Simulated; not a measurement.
# The vacancy V_Ga in GaN (P6_3mc) at charge −1

Aim: the structure, spin and electronic states of V_Ga in GaN (P6_3mc) with charge −1. The model is a cell of 72 host atoms with 1 Ga taken out.

Program: an electronic-structure code. Level of theory: plane-wave PAW DFT, r2SCAN; relaxation and single points of a defect supercell at fixed charge in a uniform background. Results are calculated unless marked as measured.

**1. Starting point**

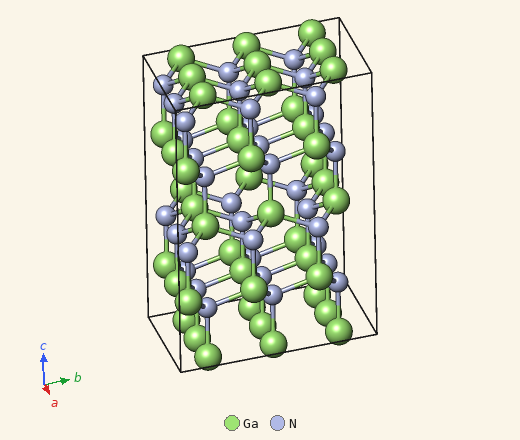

The starting structure, seen slightly off an axis (gallium green, nitrogen light blue). Some periodic images of atoms are drawn too.

The cell holds 71 atoms: 35 Ga and 36 N. Its edges and angles: a = 9.550 Å, b = 9.550 Å, c = 10.368 Å, α = 90.0°, β = 90.0°, γ = 120.0°. It derives from GaN (space group P6_3mc). Nearest the centre at fractional (0.444, 0.556, 0.500): N11 at 1.95 Å, N42 at 1.95 Å, N34 at 1.95 Å, N39 at 1.95 Å, Ga44 at 3.18 Å, Ga13 at 3.18 Å, Ga36 at 3.18 Å, Ga9 at 3.18 Å. The cell carries charge −1.

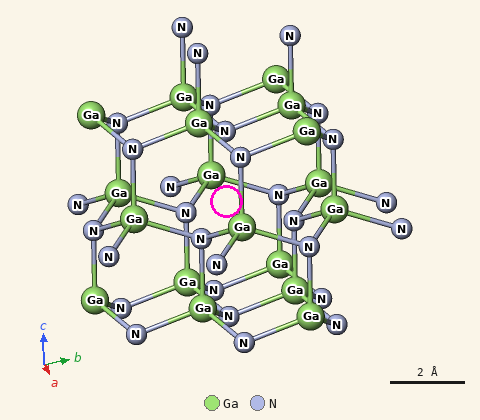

The atoms within 5 Å of the centre. A ring marks the centre wherever it is empty.

Structure file:

```xyz
71
Lattice="9.5498 0.0000 0.0000 -4.7749 8.2704 0.0000 0.0000 0.0000 10.3677" Properties=species:S:1:pos:R:3 pbc="T T T"
Ga    1.5916    0.9189    2.5873
Ga    0.0000    1.8379    5.1792
N     1.5916    0.9189    4.5405
N     0.0000    1.8379    1.9486
Ga    1.5916    0.9189    7.7711
Ga    0.0000    1.8379   10.3630
N     1.5916    0.9189    9.7243
N     0.0000    1.8379    7.1324
Ga    0.0000    3.6757    2.5873
Ga   -1.5916    4.5947    5.1792
N     0.0000    3.6757    4.5405
N    -1.5916    4.5947    1.9486
Ga    0.0000    3.6757    7.7711
Ga   -1.5916    4.5947   10.3630
N     0.0000    3.6757    9.7243
N    -1.5916    4.5947    7.1324
Ga   -1.5916    6.4325    2.5873
Ga   -3.1833    7.3515    5.1792
N    -1.5916    6.4325    4.5405
N    -3.1833    7.3515    1.9486
Ga   -1.5916    6.4325    7.7711
Ga   -3.1833    7.3515   10.3630
N    -1.5916    6.4325    9.7243
N    -3.1833    7.3515    7.1324
Ga    4.7749    0.9189    2.5873
Ga    3.1833    1.8379    5.1792
N     4.7749    0.9189    4.5405
N     3.1833    1.8379    1.9486
Ga    4.7749    0.9189    7.7711
Ga    3.1833    1.8379   10.3630
N     4.7749    0.9189    9.7243
N     3.1833    1.8379    7.1324
Ga    3.1833    3.6757    2.5873
N     3.1833    3.6757    4.5405
N     1.5916    4.5947    1.9486
Ga    3.1833    3.6757    7.7711
Ga    1.5916    4.5947   10.3630
N     3.1833    3.6757    9.7243
N     1.5916    4.5947    7.1324
Ga    1.5916    6.4325    2.5873
Ga    0.0000    7.3515    5.1792
N     1.5916    6.4325    4.5405
N     0.0000    7.3515    1.9486
Ga    1.5916    6.4325    7.7711
Ga    0.0000    7.3515   10.3630
N     1.5916    6.4325    9.7243
N     0.0000    7.3515    7.1324
Ga    7.9582    0.9189    2.5873
Ga    6.3665    1.8379    5.1792
N     7.9582    0.9189    4.5405
N     6.3665    1.8379    1.9486
Ga    7.9582    0.9189    7.7711
Ga    6.3665    1.8379   10.3630
N     7.9582    0.9189    9.7243
N     6.3665    1.8379    7.1324
Ga    6.3665    3.6757    2.5873
Ga    4.7749    4.5947    5.1792
N     6.3665    3.6757    4.5405
N     4.7749    4.5947    1.9486
Ga    6.3665    3.6757    7.7711
Ga    4.7749    4.5947   10.3630
N     6.3665    3.6757    9.7243
N     4.7749    4.5947    7.1324
Ga    4.7749    6.4325    2.5873
Ga    3.1833    7.3515    5.1792
N     4.7749    6.4325    4.5405
N     3.1833    7.3515    1.9486
Ga    4.7749    6.4325    7.7711
Ga    3.1833    7.3515   10.3630
N     4.7749    6.4325    9.7243
N     3.1833    7.3515    7.1324
```

Known beforehand: the electronic dielectric constant, (5.83, 5.83, 6.02), and the static one, (10.10, 10.10, 11.19), computed on the host (DFPT, PBEsol, on the r2SCAN cell), and a cell off the functional's own equilibrium shifts the ionic part.

The cell's shortest repeat is 9.5 Å.

**2. Relaxing the atoms, r2SCAN**

Random displacements of about 0.05 Å break the site symmetry at the start, so that the relaxation can reach a distorted minimum if there is one. Forces are taken at one point at (¼, ¼, ¼). The cell holds 1 electron more than the neutral one, with a uniform background that keeps it neutral on the whole.

A first try with fixed occupations did not converge (100 cycles in all, 95 s). This run has a Fermi–Dirac width of 0.01 eV.

File qm1.relax_smeared/input.yaml:

```yaml
crystal:
  lattice:
    - [3.18327254, 0.0, 0.0]
    - [-1.59163627, 2.75679489, 0.0]
    - [0.0, 0.0, 5.18383161]
  atoms:
    - { symbol: Ga, position: [0.66666667, 0.33333333, 0.49910624] }
    - { symbol: Ga, position: [0.33333333, 0.66666667, 0.99910624] }
    - { symbol: "N", position: [0.66666667, 0.33333333, 0.87589376] }
    - { symbol: "N", position: [0.33333333, 0.66666667, 0.37589376] }
  supercell: [3, 3, 2]
  defects: [{ vacancy: 33 }]
total_charge: -1
basis:
  ecutwfc: 500
  xc_grid: 2
hamiltonian:
  xc: r2scan
  pseudopotentials: { kind: paw, paw: { folder: soft_1 } }
kpoints:
  mp_grid: { grid: [1, 1, 1], shift: [0.25, 0.25, 0.25] }
scf:
  occupations: { method: fermi_dirac, width: 0.01 }
  max_iter: 100
output:
  forces: true
  charged_corrections: { epsilon: [5.83, 5.83, 6.02], static_epsilon: [10.1, 10.1, 11.19] }
relax:
  f_tol: 0.02
  max_steps: 80
  random_displacement: { amplitude: 0.05, seed: 3552 }
checkpoint:
  write: "../qm1.relax_smeared.run"
  compress: false
  write_wavefunctions: true
  write_every: 100000
```

The run is started by

```sh
$ dft run input.yaml --threads 8 --pin off --max-ram 15073MiB --backend cpu --events-out ev --progress --plain --runs-dir out
```

Numbers of over 12 decimals in the logs are rounded to 6 here.

The program printed:

```text
[... repeated set-up lines and file paths are left out, and long positions are rounded to six places ...]
Engine: dft, aarch64-unknown-linux-gnu
Pseudopotentials: kind: paw
Pseudopotential: Ga, paw, valence charge 13, recommended cutoff 500 eV (meta_gga), soft_1/Ga.paw
Pseudopotential: N, paw, valence charge 5, recommended cutoff 500 eV (meta_gga), soft_1/N.paw
Functional definition: r2SCAN
  parameter k0 = 0.174
  parameter k1 = 0.065
  parameter a1 = 4.9479
  exchange = r2scan_x(k0 = k0, k1 = k1, a1 = a1)
  correlation = r2scan_c
Crystal: 71 atoms, lattice volume = 818.845 Å³
Basis set: ecut = 500 eV, 20899 PW (Γ), exchange–correlation on 144×144×160 points (8 copies of the dense FFT grid, shifted against one another)
Bands: 389, of which v1, the nominal top of the filled ones, is band 318 counted from 1 (317 counted from 0)
Symmetry: 1 space group operations
k-points: 1
Non-local potential: Ga, projectors of the file, l = 0: 2, l = 1: 2, l = 2: 3, l = 3: 1
Non-local potential: N, projectors of the file, l = 0: 2, l = 1: 2, l = 2: 1
PAW form: soft (Blöchl's): semilocal exchange-correlation on the pseudo side does not see the compensation charge
PAW frozen core: Ga, regenerated for the run's functional (the file was generated under x = pbe(κ = 0.804, μ = 0.219515), c = pbe(β = 0.066725))
PAW frozen core: N, regenerated for the run's functional (the file was generated under x = pbe(κ = 0.804, μ = 0.219515), c = pbe(β = 0.066725))
PAW one-centre angular grid: Ga, 590 points (default); XC on 160 Gauss nodes
PAW one-centre angular grid: N, 302 points (default); XC on 160 Gauss nodes
Initial density: superposition of atomic densities (chi_scale 0.1, normalization cell, long waves kept (reshape's long-wave potential 0.25 eV rms))
Initial wavefunctions: pseudopotential atomic-orbital guess
Functional: x = r2scan, c = r2scan; τ floored in thin density (d = 2e-4 eV/Å³)
SCF iter   1: F=—  HF=-146555.515059 eV  |F-HF|=—  |Δ(HF+E_count)|=         —  Δρ=1.10e-1  dr2=8.31e1  dr2_τ=9.84e0  ethr=3.10e-3  ⟨swp⟩=6.0  Hψ=1337  notcnv=0
preconditioner: auto → Resta (q_TF=auto, 2.616 Å⁻¹)  ε∞=4.4  [insulator: Δε(μ)=0.261 eV  Ē_g=17.622 eV  σ=0.010 eV  W_gap=1.00  n_scr=236 (ndim 8)  ℏωp=32.7 eV  f_vac=0.001  D(μ)=0.00/eV (n_scr^D=0)  ε∞_Penn≈4.4]
SCF iter   2: F=—  HF=-146541.014469 eV  |F-HF|=—  |Δ(HF+E_count)|=    1.45e1  Δρ=5.86e-2  dr2=2.47e1  dr2_τ=2.04e0  ethr=3.10e-3  ⟨swp⟩=3.0  Hψ=775  notcnv=0  defer=63
SCF iter   3: F=—  HF=-146544.038412 eV  |F-HF|=—  |Δ(HF+E_count)|=    3.02e0  Δρ=4.33e-2  dr2=1.79e1  dr2_τ=1.79e0  ethr=3.10e-3  ⟨swp⟩=3.0  Hψ=660  notcnv=0  defer=63
SCF iter   4: F=—  HF=-146542.023059 eV  |F-HF|=—  |Δ(HF+E_count)|=    2.02e0  Δρ=2.73e-2  dr2=9.41e0  dr2_τ=3.54e-1  ethr=2.81e-3  ⟨swp⟩=2.0  Hψ=465  notcnv=0  defer=64
SCF iter   5: F=—  HF=-146542.403318 eV  |F-HF|=—  |Δ(HF+E_count)|=   3.80e-1  Δρ=2.93e-2  dr2=1.11e1  dr2_τ=6.62e-1  ethr=1.48e-3  ⟨swp⟩=3.0  Hψ=629  notcnv=0  defer=64
SCF iter   6: F=—  HF=-146542.286465 eV  |F-HF|=—  |Δ(HF+E_count)|=   1.17e-1  Δρ=2.72e-2  dr2=9.60e0  dr2_τ=4.58e-1  ethr=1.48e-3  ⟨swp⟩=2.0  Hψ=617  notcnv=0  defer=64
SCF iter   7: F=—  HF=-146541.588334 eV  |F-HF|=—  |Δ(HF+E_count)|=   6.98e-1  Δρ=2.41e-2  dr2=8.23e0  dr2_τ=2.08e-1  ethr=1.48e-3  ⟨swp⟩=2.0  Hψ=457  notcnv=0  defer=63
SCF iter   8: F=—  HF=-146541.701662 eV  |F-HF|=—  |Δ(HF+E_count)|=   1.13e-1  Δρ=1.69e-2  dr2=4.00e0  dr2_τ=1.31e-1  ethr=1.29e-3  ⟨swp⟩=2.0  Hψ=345  notcnv=0  defer=63
SCF iter   9: F=—  HF=-146541.544033 eV  |F-HF|=—  |Δ(HF+E_count)|=   1.58e-1  Δρ=1.27e-2  dr2=2.37e0  dr2_τ=3.45e-2  ethr=6.29e-4  ⟨swp⟩=1.0  Hψ=448  notcnv=0  defer=63
SCF iter  10: F=—  HF=-146541.435769 eV  |F-HF|=—  |Δ(HF+E_count)|=   1.08e-1  Δρ=1.10e-2  dr2=1.77e0  dr2_τ=4.47e-2  ethr=3.73e-4  ⟨swp⟩=2.0  Hψ=329  notcnv=0  defer=63
SCF iter  11: F=—  HF=-146541.379162 eV  |F-HF|=—  |Δ(HF+E_count)|=   5.66e-2  Δρ=9.29e-3  dr2=1.30e0  dr2_τ=3.21e-2  ethr=2.79e-4  ⟨swp⟩=2.0  Hψ=327  notcnv=0  defer=63
SCF iter  12: F=—  HF=-146541.282027 eV  |F-HF|=—  |Δ(HF+E_count)|=   9.71e-2  Δρ=4.90e-3  dr2=3.05e-1  dr2_τ=9.31e-3  ethr=2.04e-4  ⟨swp⟩=2.0  Hψ=333  notcnv=0  defer=63
SCF iter  13: F=—  HF=-146541.352373 eV  |F-HF|=—  |Δ(HF+E_count)|=   7.03e-2  Δρ=2.19e-2  dr2=7.06e0  dr2_τ=2.00e-1  ethr=4.79e-5  ⟨swp⟩=3.0  Hψ=350  notcnv=0  defer=63  recentre
SCF iter  14: F=—  HF=-146541.329752 eV  |F-HF|=—  |Δ(HF+E_count)|=   2.26e-2  Δρ=7.95e-3  dr2=9.25e-1  dr2_τ=2.50e-2  ethr=4.79e-5  ⟨swp⟩=2.0  Hψ=458  notcnv=0  defer=63
SCF iter  15: F=—  HF=-146541.311621 eV  |F-HF|=—  |Δ(HF+E_count)|=   1.81e-2  Δρ=7.56e-3  dr2=8.38e-1  dr2_τ=1.78e-2  ethr=4.79e-5  ⟨swp⟩=1.0  Hψ=326  notcnv=0  defer=63
SCF iter  16: F=—  HF=-146541.273445 eV  |F-HF|=—  |Δ(HF+E_count)|=   3.82e-2  Δρ=4.19e-3  dr2=2.58e-1  dr2_τ=5.73e-3  ethr=4.79e-5  ⟨swp⟩=2.0  Hψ=327  notcnv=0  defer=63
SCF iter  17: F=—  HF=-146541.269959 eV  |F-HF|=—  |Δ(HF+E_count)|=   3.49e-3  Δρ=4.98e-3  dr2=3.63e-1  dr2_τ=1.10e-2  ethr=4.05e-5  ⟨swp⟩=2.0  Hψ=327  notcnv=0  defer=63
SCF iter  18: F=—  HF=-146541.267833 eV  |F-HF|=—  |Δ(HF+E_count)|=   2.13e-3  Δρ=2.26e-3  dr2=7.18e-2  dr2_τ=7.18e-3  ethr=4.05e-5  ⟨swp⟩=1.0  Hψ=326  notcnv=0  defer=63
SCF iter  19: F=—  HF=-146541.267099 eV  |F-HF|=—  |Δ(HF+E_count)|=   7.34e-4  Δρ=5.90e-4  dr2=4.71e-3  dr2_τ=3.19e-4  ethr=1.13e-5  ⟨swp⟩=1.0  Hψ=326  notcnv=0  defer=63
SCF iter  20: F=—  HF=-146541.267589 eV  |F-HF|=—  |Δ(HF+E_count)|=   4.90e-4  Δρ=1.98e-4  dr2=4.55e-4  dr2_τ=1.25e-5  ethr=7.41e-7  ⟨swp⟩=1.0  Hψ=389  notcnv=0  defer=63
SCF iter  21: F=—  HF=-146541.267586 eV  |F-HF|=—  |Δ(HF+E_count)|=   3.24e-6  Δρ=7.85e-5  dr2=6.57e-5  dr2_τ=5.07e-7  ethr=7.15e-8  ⟨swp⟩=1.0  Hψ=326  notcnv=0  defer=63
SCF iter  22: F=—  HF=-146541.267602 eV  |F-HF|=—  |Δ(HF+E_count)|=   1.54e-5  Δρ=3.14e-4  dr2=1.45e-3  dr2_τ=4.38e-5  ethr=1.03e-8  ⟨swp⟩=2.0  Hψ=337  notcnv=0  defer=63  recentre
SCF iter  23: F=-146541.267579 eV  HF=-146541.267586 eV  |F-HF|=7.07e-6  |Δ(HF+E_count)|=   1.54e-5  Δρ=2.50e-5  dr2=8.33e-6  dr2_τ=3.62e-7  ethr=1.57e-9  ⟨swp⟩=2.0  Hψ=1007  notcnv=0
SCF 1 converged in 23 iterations: F = -146541.267579 eV  dr2 = 8.33e-6
  greatest PAW one-centre occupation: 0.994 electrons in one spin orbital (limit 2), on the Ga atom at site 25 (counted from 0), in its partial waves of l = 2
relax step   1: F+E_penalty+E_count = -146541.26757912 eV  Δ(F+E_penalty+E_count) = +0.000e0 eV  max|allowed force component| = 1.808e0 eV/Å  Δτ_max = 0.0000 Å  (23 SCF iters, dr2 threshold 1.00e-5 eV, accepted)
[... the SCF cycles and remarks between the steps are left out from here to the last step ...]
relax step   2: F+E_penalty+E_count = -146542.96223588 eV  Δ(F+E_penalty+E_count) = -1.695e0 eV  max|allowed force component| = 9.542e-1 eV/Å  Δτ_max = 0.1288 Å  (15 SCF iters, dr2 threshold 1.00e-4 eV, accepted)
relax step   3: F+E_penalty+E_count = -146543.48084763 eV  Δ(F+E_penalty+E_count) = -5.186e-1 eV  max|allowed force component| = 2.821e-1 eV/Å  Δτ_max = 0.1335 Å  (19 SCF iters, dr2 threshold 5.69e-5 eV, accepted)
relax step   4: F+E_penalty+E_count = -146543.50078143 eV  Δ(F+E_penalty+E_count) = -1.993e-2 eV  max|allowed force component| = 1.034e-1 eV/Å  Δτ_max = 0.0751 Å  (17 SCF iters, dr2 threshold 6.96e-6 eV, accepted)
relax step   5: F+E_penalty+E_count = -146543.50528710 eV  Δ(F+E_penalty+E_count) = -4.506e-3 eV  max|allowed force component| = 1.403e-2 eV/Å  Δτ_max = 0.0231 Å  (15 SCF iters, dr2 threshold 9.34e-7 eV, accepted)
iter 1 solved again at ethr=1.40e-10 eV; its pass at ethr=3.10e-3 eV (dr2=8.91e-7 eV) is discarded
SCF iter   1: F=—  HF=-146543.505288 eV  |F-HF|=—  |Δ(HF+E_count)|=         —  Δρ=9.33e-6  dr2=8.84e-7  dr2_τ=1.60e-8  ethr=1.40e-10  ⟨swp⟩=1.0  Hψ=1082  notcnv=0  defer=64
SCF iter   2: F=—  HF=-146543.505288 eV  |F-HF|=—  |Δ(HF+E_count)|=   2.92e-8  Δρ=8.42e-6  dr2=7.25e-7  dr2_τ=1.40e-8  ethr=1.39e-10  ⟨swp⟩=2.0  Hψ=385  notcnv=0  defer=64
SCF iter   3: F=—  HF=-146543.505288 eV  |F-HF|=—  |Δ(HF+E_count)|=   4.73e-8  Δρ=9.13e-6  dr2=8.56e-7  dr2_τ=3.04e-8  ethr=1.14e-10  ⟨swp⟩=2.0  Hψ=641  notcnv=0  defer=64
SCF iter   4: F=—  HF=-146543.505288 eV  |F-HF|=—  |Δ(HF+E_count)|=   8.70e-8  Δρ=5.59e-6  dr2=3.04e-7  dr2_τ=4.02e-9  ethr=1.14e-10  ⟨swp⟩=2.0  Hψ=630  notcnv=0  defer=64
SCF iter   5: F=—  HF=-146543.505288 eV  |F-HF|=—  |Δ(HF+E_count)|=  5.82e-10  Δρ=4.68e-6  dr2=2.27e-7  dr2_τ=3.26e-9  ethr=4.78e-11  ⟨swp⟩=1.0  Hψ=325  notcnv=0  defer=64
SCF iter   6: F=—  HF=-146543.505288 eV  |F-HF|=—  |Δ(HF+E_count)|=   3.73e-9  Δρ=3.99e-6  dr2=1.78e-7  dr2_τ=2.65e-9  ethr=3.57e-11  ⟨swp⟩=2.0  Hψ=372  notcnv=0  defer=64
SCF iter   7: F=—  HF=-146543.505288 eV  |F-HF|=—  |Δ(HF+E_count)|=   3.46e-9  Δρ=3.45e-6  dr2=1.51e-7  dr2_τ=2.49e-9  ethr=2.79e-11  ⟨swp⟩=2.0  Hψ=372  notcnv=0  defer=64
SCF iter   8: F=—  HF=-146543.505288 eV  |F-HF|=—  |Δ(HF+E_count)|=   5.06e-9  Δρ=2.97e-6  dr2=1.16e-7  dr2_τ=1.07e-9  ethr=2.37e-11  ⟨swp⟩=1.0  Hψ=325  notcnv=0  defer=64
SCF iter   9: F=-146543.505288 eV  HF=-146543.505288 eV  |F-HF|=6.37e-8  |Δ(HF+E_count)|=   1.75e-9  Δρ=2.33e-6  dr2=7.46e-8  dr2_τ=7.86e-10  ethr=1.57e-11  ⟨swp⟩=3.0  Hψ=969  notcnv=0
SCF 6 converged in 9 iterations: F = -146543.505288 eV  dr2 = 7.46e-8
relax step   6: F+E_penalty+E_count = -146543.50528761 eV  Δ(F+E_penalty+E_count) = -5.122e-7 eV  max|allowed force component| = 1.381e-2 eV/Å  Δτ_max = 0.0000 Å  (9 SCF iters, accepted)
NSCF: frozen V_eff on 1 k-points
the band table was solved once a step of the walk had ended and its energy, with any forces and stress, was formed, with the checks that follow a solve (1345 applications of the Hamiltonian). They found nothing against the state; [...]
iter 1 solved again at ethr=1.17e-11 eV; its pass at ethr=3.10e-3 eV (dr2=7.43e-8 eV) is discarded
SCF iter   1: F=—  HF=-146543.505288 eV  |F-HF|=—  |Δ(HF+E_count)|=         —  Δρ=2.33e-6  dr2=7.46e-8  dr2_τ=7.86e-10  ethr=1.17e-11  ⟨swp⟩=1.0  Hψ=1082  notcnv=0
SCF iter   2: F=-146543.505288 eV  HF=-146543.505288 eV  |F-HF|=4.08e-8  |Δ(HF+E_count)|=  1.75e-10  Δρ=1.93e-6  dr2=4.74e-8  dr2_τ=9.39e-10  ethr=1.17e-11  ⟨swp⟩=3.0  Hψ=1019  notcnv=0
SCF 7 converged in 2 iterations: F = -146543.505288 eV  dr2 = 4.74e-8
NSCF: frozen V_eff on 1 k-points
the band table was solved once a step of the walk had ended and its energy, with any forces and stress, was formed, with the checks that follow a solve (1116 applications of the Hamiltonian). They found nothing against the state; [...]
SCF converged after 2 iterations
Free energy (F): -146543.505288 eV
Harris-Foulkes:  -146543.505288 eV  (|F-HF|=4.08e-8)
Internal energy: -146543.487498 eV  (E = F + TS)
E sigma→0 (E₀):  -146543.496393 eV
Entropy (-TS):   -0.017790 eV (-0.251 meV/atom)
Fermi energy:    9.434102 eV
--- Per-component energies (eV) ---
  E_band       = -729.366230
  E_kinetic    = 8550.976999
  E_local      = -51564.574677  (includes V_loc(G=0)·N_el)
  E_nonlocal   = -1818.403703
  E_hartree    = 32333.182836
  E_xc         = -4120.659836
  E_vxc        = -4994.966858  (∫ρ·V_xc dr)
  E_paw        = -75078.050812  (= ΣΔE_a)
  E_vpaw       = -15842.359609  (= ΣTr[D̂ρ^β])
  E_aug_tail   = 0.000862  (compensation charges beyond the density's cutoff)
  E_vtau       = 273.589758  (kinetic-family band-sum trace: ∫τ·v_τ [+ j·A + Jᵃ·Aᵃ] dr)
  E_ewald      = -54822.037546
  E_core_change = -23.921620  (= ΣΔE_core)
  E_smearing   = -0.017790  (= −TS)
  E_closure    = 0.000000  (closes the sum)
  E_deformation_potential = -17.724640  (in the stress; not in F)
  Σ components = -146543.505288   (vs F -146543.505288, Δ=0.00e0)
--- Forces (eV/Å), atoms counted from 1 ---
  atom   1  Ga     0.00179095     0.00553204    -0.00139332
  atom   2  Ga    -0.00278486     0.00723345    -0.00256469
  [... 6 atoms left out ...]
  atom   9  Ga     0.00209235     0.00219532     0.00198126
  [... 1 atom left out ...]
  atom  11  N     -0.00171912    -0.00047626    -0.00582942
  [... 1 atom left out ...]
  atom  13  Ga     0.01121237     0.00472229     0.00342117
  [... 19 atoms left out ...]
  atom  33  Ga     0.00220126     0.00025755    -0.00063411
  atom  34  N      0.00444097    -0.00614778    -0.00119304
  [... 1 atom left out ...]
  atom  36  Ga    -0.01097343     0.00745907     0.00139825
  [... 2 atoms left out ...]
  atom  39  N     -0.00149208     0.00185403     0.00030296
  atom  40  Ga     0.00118633    -0.00083651    -0.00182487
  [... 1 atom left out ...]
  atom  42  N      0.00106243     0.00182574    -0.00302343
  [... 1 atom left out ...]
  atom  44  Ga     0.00073817    -0.01371425     0.00438452
  [... 27 atoms left out ...]
  max |Σ_I F_I| component: 7.36e-3 eV/Å
--- Charged-cell corrections in eV (Makov–Payne, q = -1.000 e, ε = [10.100, 10.100, 11.190]) ---
  F (periodic)     = -146543.505288  (uncorrected; the corrections below are reported, never added to it)
  E_corr1          = +0.209877  (monopole, q²α_M/2ε̄L, of the cell on which ε is isotropic)
  F Makov-Payne    = -146543.295411  (F + E_corr1; no measured alignment; for a localised charge, not one spread in a band: unchecked)
  no potential alignment in this run, which stands beside a crystal: run the host's input off dft write-host-input, and read the two finished runs by dft place-levels (neither reads a slab, a wire or a sheet, whose cell leaves a vacuum)
--- Band table (eV) ---
  k-point 0: bands = ["-7.4877", "-7.3026", "-7.2303", "-7.1894", [... 381 left out ...] "18.2788", "18.3052", "18.3834", "18.4610"]
--- Relaxed structure (6 steps of the walk, 6 accepted, 0 SCFs on fresh bases) ---
  F+E_penalty+E_count = -146543.50528761 eV   max|allowed force component| = 1.381e-2 eV/Å
  atoms:
    - { symbol: Ga, position: [0.222265, 0.111129, 0.250016] }
    - { symbol: Ga, position: [0.112862, 0.224083, 0.500813] }
    [... 6 atoms left out ...]
    - { symbol: Ga, position: [0.223828, 0.444591, 0.252227] }
    [... 1 atom left out ...]
    - { symbol: N, position: [0.201519, 0.433513, 0.433706] }
    [... 1 atom left out ...]
    - { symbol: Ga, position: [0.223721, 0.445571, 0.747864] }
    [... 19 atoms left out ...]
    - { symbol: Ga, position: [0.555373, 0.444489, 0.250294] }
    - { symbol: N, position: [0.565313, 0.434314, 0.431619] }
    [... 1 atom left out ...]
    - { symbol: Ga, position: [0.553702, 0.446062, 0.746806] }
    [... 2 atoms left out ...]
    - { symbol: N, position: [0.443402, 0.556477, 0.703641] }
    - { symbol: Ga, position: [0.555308, 0.776146, 0.252262] }
    [... 1 atom left out ...]
    - { symbol: N, position: [0.566452, 0.798623, 0.433729] }
    [... 1 atom left out ...]
    - { symbol: Ga, position: [0.554287, 0.776189, 0.747873] }
    [... 27 atoms left out ...]
```

The job ended after 2.5 min (8 threads of Arm Neoverse V2, shared host; peak memory 2.8 GiB).

[end of part 1 of 2]

[Logs are printed without paths, hosts, clocks, repeated set-up lines and the standing remarks that a program may print on its own settings, such as how far it seeks lower states.]

[Hosts, paths, dates, database ids (printed as entryN), source tags and the programs' standing remarks are cut or masked in the printed files.]

[A defect's name tells the site on which it was built; relaxed atoms can leave that site.]

[For some hosts the program warned that the k-mesh of the response run may be too coarse for force constants and the static dielectric constant; such warnings are not shown here.]
